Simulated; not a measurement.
Geometry relaxation, with input and output: TaO$_{2}$ (part 1 of 2)

The run: geometry relaxation of TaO$_{2}$ (P4₂/mnm, 6 atoms in the cell). Method and program: DFT, PBE, plane waves, PAW, no spin polarisation.

The structure derives from a Materials Project entry. Figures and captions count atoms from 1; the log counts them from 0 in places.

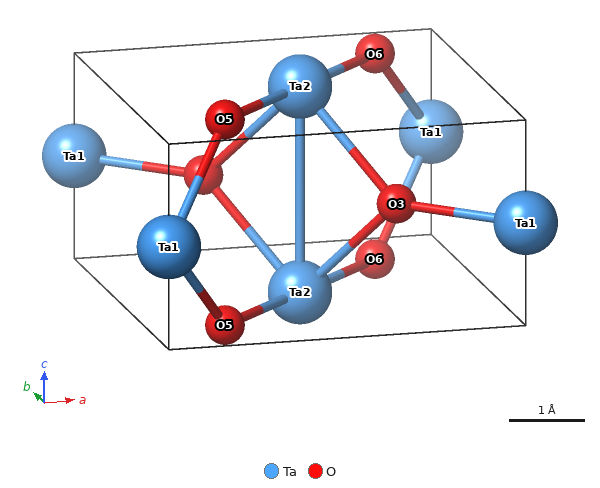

Figure 1. The starting structure (ball-and-stick view of the cell of the calculation, seen slightly off an axis; atoms are numbered from 1 in the order of the input). Near neighbours in the crystal (not all of them lie inside the picture): Ta has 6 O at 2.00 to 2.07 Å and 2 Ta at 2.85 Å; O has 3 Ta at 2.00 to 2.07 Å.

Input file:
```yaml
crystal:
  lattice:
    - [4.9455399978, 0.0, 0.0]
    - [0.0, 4.9455399978, 0.0]
    - [0.0, 0.0, 2.8485033501]
  atoms:
    - { symbol: Ta, position: [0.0, 0.0, 0.5] }
    - { symbol: Ta, position: [0.5, 0.5, 0.0] }
    - { symbol: O, position: [0.7138184335, 0.2861815665, 0.5] }
    - { symbol: O, position: [0.2861815665, 0.7138184335, 0.5] }
    - { symbol: O, position: [0.2138184335, 0.2138184335, 0.0] }
    - { symbol: O, position: [0.7861815665, 0.7861815665, 0.0] }
basis:
  ecutwfc: 420
kpoints:
  mp_grid: { grid: [8, 8, 12] }
hamiltonian:
  xc: pbe
scf:
  occupations: { method: gaussian, width: 0.1 }
  n_extra_bands: 16
output:
  forces: true
  eigenvalues: true
  stress: true
relax:
  adjacent_minimum: "off"
  f_tol: 0.01
  max_steps: 30
  cell: { stress_tol: 0.1, fix: [volume] }
```

Machine: 1 thread of Arm Neoverse V1, 24 GiB of memory available, shared host.

Launch command:
```bash
dft run input.yaml --threads 1 --pin off --max-ram 2560MiB --backend cpu --events-out ev --progress --plain --runs-dir out
```

Output:
```
scf.n_extra_bands = 16 over 25 filled bands (N_el = 50.0): the run solves 41 bands
Engine: dft, aarch64-unknown-linux-gnu
Pseudopotentials: kind: paw
Pseudopotential: Ta, paw, valence charge 13, recommended cutoff 420 eV (normal), Ta.paw
Pseudopotential: O, paw, valence charge 6, recommended cutoff 420 eV (normal), O.paw
Functional definition: PBE
  parameter kappa = 0.804
  parameter beta = 0.06672455060314922
  exchange = pbe_x(kappa = kappa, mu = beta*pi^2/3)
  correlation = pbe_c(beta = beta)
Crystal: 6 atoms, lattice volume = 69.670 Å³
Basis set: ecut = 420 eV, 1413 PW (Γ), exchange–correlation on 72×72×40 points (8 copies of the dense FFT grid, shifted against one another)
Bands: 41, of which v1, the nominal top of the filled ones, is band 25 counted from 1 (24 counted from 0)
Symmetry: 16 space group operations
Space group: P42/mnm (ITA 136), of the structure as read, at distance tolerance 4.1e-5 Å
k-points: 105 of 768
Non-local potential: Ta, projectors of the file, l = 0: 3, l = 1: 2, l = 2: 2, l = 3: 1
Non-local potential: O, projectors of the file, l = 0: 2, l = 1: 2, l = 2: 1
PAW form: soft (Blöchl's): semilocal exchange-correlation on the pseudo side does not see the compensation charge
PAW one-centre angular grid: Ta, 590 points (default); XC on 64 Gauss nodes
PAW one-centre angular grid: O, 110 points (default); XC on 64 Gauss nodes
Initial density: superposition of atomic densities (neutral atoms: chi_scale 0, normalization atom), corrected by the library's trained network
Initial wavefunctions: pseudopotential atomic-orbital guess
Functional: x = pbe(κ = 0.804, μ = 0.2195149727645171), c = pbe(β = 0.06672455060314922)
SCF iter   1: F=—  HF=-22139.711595 eV  |F-HF|=—  |Δ(HF+E_count)|=         —  Δρ=5.49e-3  dr2=1.22e-2  ethr=1.77e-3  ⟨swp⟩=5.7  Hψ=18799  notcnv=0  defer=347
preconditioner: auto → LDOS  [metal: Δε(μ)=0.017 eV  Ē_g=15.795 eV  σ=0.100 eV  W_gap=0.10  n_scr=22 (ndim 8)  ℏωp=25.9 eV  f_vac=0.040  D(μ)=3.33/eV (n_scr^D=38)  β→1.0]
SCF iter   2: F=—  HF=-22139.710281 eV  |F-HF|=—  |Δ(HF+E_count)|=   1.31e-3  Δρ=1.55e-3  dr2=7.75e-4  ethr=2.45e-5  ⟨swp⟩=2.5  Hψ=7431  notcnv=0  defer=470
SCF iter   3: F=—  HF=-22139.710243 eV  |F-HF|=—  |Δ(HF+E_count)|=   3.75e-5  Δρ=4.75e-4  dr2=1.22e-4  ethr=1.55e-6  ⟨swp⟩=2.0  Hψ=5260  notcnv=0  defer=470
SCF iter   4: F=—  HF=-22139.710240 eV  |F-HF|=—  |Δ(HF+E_count)|=   3.23e-6  Δρ=1.50e-4  dr2=1.05e-5  ethr=2.43e-7  ⟨swp⟩=2.0  Hψ=4880  notcnv=0  defer=470
SCF iter   5: F=—  HF=-22139.710212 eV  |F-HF|=—  |Δ(HF+E_count)|=   2.76e-5  Δρ=3.13e-5  dr2=4.34e-7  ethr=2.09e-8  ⟨swp⟩=2.2  Hψ=4855  notcnv=0  defer=470
SCF iter   6: F=-22139.710213 eV  HF=-22139.710212 eV  |F-HF|=9.20e-9  |Δ(HF+E_count)|=   2.95e-7  Δρ=7.12e-6  dr2=2.09e-8  ethr=2.00e-10  ⟨swp⟩=10.0  Hψ=21536  notcnv=0
SCF 1 converged in 6 iterations: F = -22139.710213 eV  dr2 = 2.09e-8
  greatest PAW one-centre occupation: 0.999 electrons in one spin orbital (limit 2), on the Ta atom at site 1 (counted from 0), in its partial waves of l = 0
relax step   1: F+E_penalty+E_count = -22139.71021250 eV  Δ(F+E_penalty+E_count) = +0.000e0 eV  max|allowed force component| = 4.910e-2 eV/Å  Δτ_max = 0.0000 Å  P = +8.375 GPa  Ω = 69.670 Å³  fix = [volume]  reactions: volume +8.375 GPa  (6 SCF iters, dr2 threshold 1.00e-7 eV, accepted)
Basis set: ecut = 420 eV, 1397 PW (Γ), exchange–correlation on 72×72×40 points (8 copies of the dense FFT grid, shifted against one another)
Initial density: handed on by an earlier stage of this run
Initial wavefunctions: those handed on with the density
iter 1 solved again at ethr=1.98e-7 eV; its pass at ethr=3.10e-3 eV (dr2=9.89e-5 eV) is discarded
SCF iter   1: F=—  HF=-22139.710771 eV  |F-HF|=—  |Δ(HF+E_count)|=         —  Δρ=5.76e-4  dr2=1.19e-4  ethr=1.98e-7  ⟨swp⟩=2.2  Hψ=16914  notcnv=0
preconditioner: auto → LDOS  [metal: Δε(μ)=0.030 eV  Ē_g=15.767 eV  σ=0.100 eV  W_gap=0.17  n_scr=22 (ndim 8)  ℏωp=25.9 eV  f_vac=0.039  D(μ)=3.26/eV (n_scr^D=38)  β→1.0]
SCF iter   2: F=—  HF=-22139.710717 eV  |F-HF|=—  |Δ(HF+E_count)|=   5.44e-5  Δρ=1.49e-4  dr2=5.14e-6  ethr=1.98e-7  ⟨swp⟩=2.2  Hψ=6660  notcnv=0
SCF iter   3: F=—  HF=-22139.710722 eV  |F-HF|=—  |Δ(HF+E_count)|=   4.79e-6  Δρ=3.95e-5  dr2=5.70e-7  ethr=1.03e-8  ⟨swp⟩=2.1  Hψ=6752  notcnv=0
SCF iter   4: F=-22139.710722 eV  HF=-22139.710722 eV  |F-HF|=1.87e-8  |Δ(HF+E_count)|=   2.83e-7  Δρ=1.49e-5  dr2=7.00e-8  ethr=3.01e-10  ⟨swp⟩=5.4  Hψ=16237  notcnv=0
SCF 2 converged in 4 iterations: F = -22139.710722 eV  dr2 = 7.00e-8
  greatest PAW one-centre occupation: 0.999 electrons in one spin orbital (limit 2), on the Ta atom at site 0 (counted from 0), in its partial waves of l = 0
relax step   2: F+E_penalty+E_count = -22139.71072210 eV  Δ(F+E_penalty+E_count) = -5.096e-4 eV  max|allowed force component| = 3.075e-2 eV/Å  Δτ_max = 0.0027 Å  P = +8.322 GPa  Ω = 69.670 Å³  energy of the carried Pulay correction = -1.993e-16 eV  fix = [volume]  reactions: volume +8.322 GPa  (4 SCF iters, dr2 threshold 1.51e-7 eV, accepted)
iter 1 solved again at ethr=2.79e-7 eV; its pass at ethr=3.10e-3 eV (dr2=1.39e-4 eV) is discarded
SCF iter   1: F=—  HF=-22139.710914 eV  |F-HF|=—  |Δ(HF+E_count)|=         —  Δρ=5.94e-4  dr2=1.51e-4  ethr=2.79e-7  ⟨swp⟩=2.3  Hψ=16660  notcnv=0
preconditioner: auto → LDOS  [metal: Δε(μ)=0.029 eV  Ē_g=15.765 eV  σ=0.100 eV  W_gap=0.16  n_scr=22 (ndim 8)  ℏωp=25.9 eV  f_vac=0.039  D(μ)=3.21/eV (n_scr^D=38)  β→1.0]
SCF iter   2: F=—  HF=-22139.710886 eV  |F-HF|=—  |Δ(HF+E_count)|=   2.78e-5  Δρ=2.06e-4  dr2=2.01e-5  ethr=2.79e-7  ⟨swp⟩=2.0  Hψ=5936  notcnv=0
SCF iter   3: F=—  HF=-22139.710839 eV  |F-HF|=—  |Δ(HF+E_count)|=   4.62e-5  Δρ=3.93e-5  dr2=5.83e-7  ethr=4.02e-8  ⟨swp⟩=2.0  Hψ=5670  notcnv=0
SCF iter   4: F=-22139.710840 eV  HF=-22139.710840 eV  |F-HF|=5.85e-9  |Δ(HF+E_count)|=   5.66e-8  Δρ=1.27e-5  dr2=6.25e-8  ethr=1.70e-10  ⟨swp⟩=5.8  Hψ=16138  notcnv=0
SCF 3 converged in 4 iterations: F = -22139.710840 eV  dr2 = 6.25e-8
relax step   3: F+E_penalty+E_count = -22139.71083954 eV  Δ(F+E_penalty+E_count) = -1.174e-4 eV  max|allowed force component| = 1.676e-2 eV/Å  Δτ_max = 0.0033 Å  P = +8.259 GPa  Ω = 69.670 Å³  energy of the carried Pulay correction = +1.963e-14 eV  fix = [volume]  reactions: volume +8.259 GPa  (4 SCF iters, dr2 threshold 8.52e-8 eV, accepted)
iter 1 solved again at ethr=3.92e-8 eV; its pass at ethr=3.10e-3 eV (dr2=1.96e-5 eV) is discarded
SCF iter   1: F=—  HF=-22139.710985 eV  |F-HF|=—  |Δ(HF+E_count)|=         —  Δρ=2.11e-4  dr2=2.98e-5  ethr=3.92e-8  ⟨swp⟩=2.8  Hψ=15601  notcnv=0
preconditioner: auto → LDOS  [metal: Δε(μ)=0.027 eV  Ē_g=15.764 eV  σ=0.100 eV  W_gap=0.15  n_scr=22 (ndim 8)  ℏωp=25.9 eV  f_vac=0.039  D(μ)=3.20/eV (n_scr^D=38)  β→1.0]
SCF iter   2: F=—  HF=-22139.710939 eV  |F-HF|=—  |Δ(HF+E_count)|=   4.62e-5  Δρ=1.08e-4  dr2=5.44e-6  ethr=3.92e-8  ⟨swp⟩=2.0  Hψ=6737  notcnv=0
SCF iter   3: F=-22139.710938 eV  HF=-22139.710938 eV  |F-HF|=4.28e-8  |Δ(HF+E_count)|=   1.40e-6  Δρ=1.97e-5  dr2=1.42e-7  ethr=4.20e-10  ⟨swp⟩=4.6  Hψ=19352  notcnv=0
SCF 4 converged in 3 iterations: F = -22139.710938 eV  dr2 = 1.42e-7
relax step   4: F+E_penalty+E_count = -22139.71093768 eV  Δ(F+E_penalty+E_count) = -9.814e-5 eV  max|allowed force component| = 3.184e-4 eV/Å  Δτ_max = 0.0006 Å  P = +8.267 GPa  Ω = 69.670 Å³  energy of the carried Pulay correction = -1.495e-16 eV  fix = [volume]  reactions: volume +8.267 GPa  (3 SCF iters, dr2 threshold 2.10e-7 eV, accepted)
Initial wavefunctions: pseudopotential atomic-orbital guess (no wavefunctions were taken with the density)
iter 1 solved again at ethr=9.08e-9 eV; its pass at ethr=3.10e-3 eV (dr2=4.54e-6 eV) is discarded
SCF iter   1: F=—  HF=-22139.711023 eV  |F-HF|=—  |Δ(HF+E_count)|=         —  Δρ=2.71e-5  dr2=1.61e-7  ethr=9.08e-9  ⟨swp⟩=4.0  Hψ=31434  notcnv=0
preconditioner: auto → LDOS  [metal: Δε(μ)=0.028 eV  Ē_g=15.765 eV  σ=0.100 eV  W_gap=0.16  n_scr=22 (ndim 8)  ℏωp=25.9 eV  f_vac=0.040  D(μ)=3.20/eV (n_scr^D=38)  β→1.0]
SCF iter   2: F=—  HF=-22139.710988 eV  |F-HF|=—  |Δ(HF+E_count)|=   3.45e-5  Δρ=1.13e-5  dr2=4.54e-8  ethr=3.22e-10  ⟨swp⟩=2.0  Hψ=6111  notcnv=0
SCF iter   3: F=—  HF=-22139.710988 eV  |F-HF|=—  |Δ(HF+E_count)|=   7.74e-9  Δρ=4.37e-6  dr2=6.78e-9  ethr=9.08e-11  ⟨swp⟩=2.0  Hψ=5659  notcnv=0
SCF iter   4: F=—  HF=-22139.710988 eV  |F-HF|=—  |Δ(HF+E_count)|=   1.35e-9  Δρ=1.91e-6  dr2=1.00e-9  ethr=1.36e-11  ⟨swp⟩=2.5  Hψ=6466  notcnv=0
SCF iter   5: F=-22139.710988 eV  HF=-22139.710988 eV  |F-HF|=2.33e-10  |Δ(HF+E_count)|=   3.70e-9  Δρ=4.81e-7  dr2=4.96e-11  ethr=1.00e-12  ⟨swp⟩=5.2  Hψ=13832  notcnv=0
SCF 5 converged in 5 iterations: F = -22139.710988 eV  dr2 = 4.96e-11
relax step   5: F+E_penalty+E_count = -22139.71098835 eV  Δ(F+E_penalty+E_count) = -5.067e-5 eV  max|allowed force component| = 2.352e-4 eV/Å  Δτ_max = 0.0000 Å  P = +8.269 GPa  Ω = 69.670 Å³  fix = [volume]  reactions: volume +8.269 GPa  stress off target by 5.61e-3 GPa on what of the cell is left free  SCF on the basis re-selected at this cell (its energy is not comparable with the rows above)  (5 SCF iters)
```

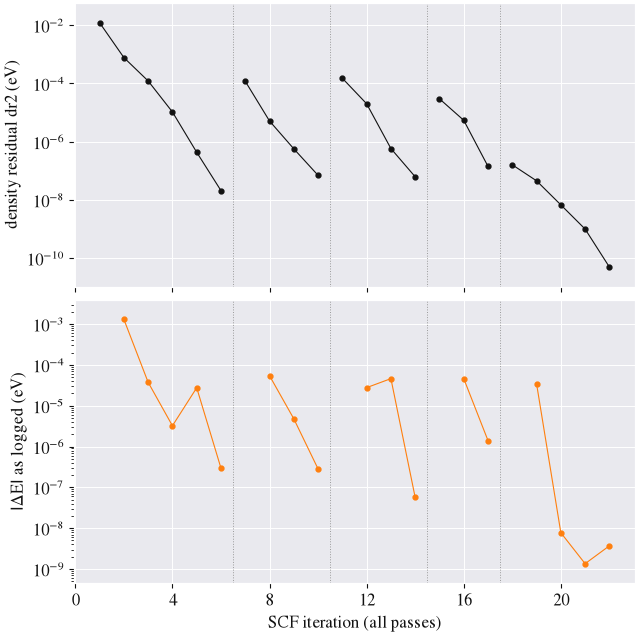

Figure 2. Convergence of the self-consistent field: density residual dr2 and size of the energy change against the SCF iteration. The dotted lines part the SCF passes of the relaxation: geometry steps, rejected trials and re-solves on a re-selected basis. The 5 passes take 3 to 6 iterations each, 22 in all.

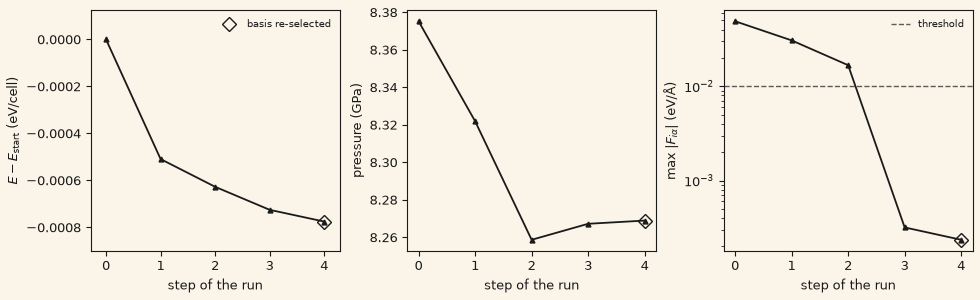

Figure 3. Progress of the relaxation, step by step (the first geometry is step 0 here and step 1 in the log). The energy falls by 0.7 meV per cell of the calculation in 3 geometry steps. Largest force component: 0.049 eV/Å at the start, 0.00023 eV/Å at the end. Pressure: 8.38 GPa at the start and 8.27 GPa at the end. The largest moves relative to the cell, 0.005 Å, are those of O3, O4, O5 and O6. Ta stays in place. Among the contacts that change: Ta1–Ta1 2.849 → 2.844 Å. The space group stays P4_2/mnm (No. 136). A last SCF at the same geometry on a re-selected plane-wave basis shifts the energy by next to nothing (0.0 meV per cell of the calculation). (Atoms are counted from 1 in the order of the input.)

Time and hardware: the run behind this (6 atoms in its input) took 70 s of wall time on one thread of Arm Neoverse V1. The machine was shared with other jobs. The program was a development build.
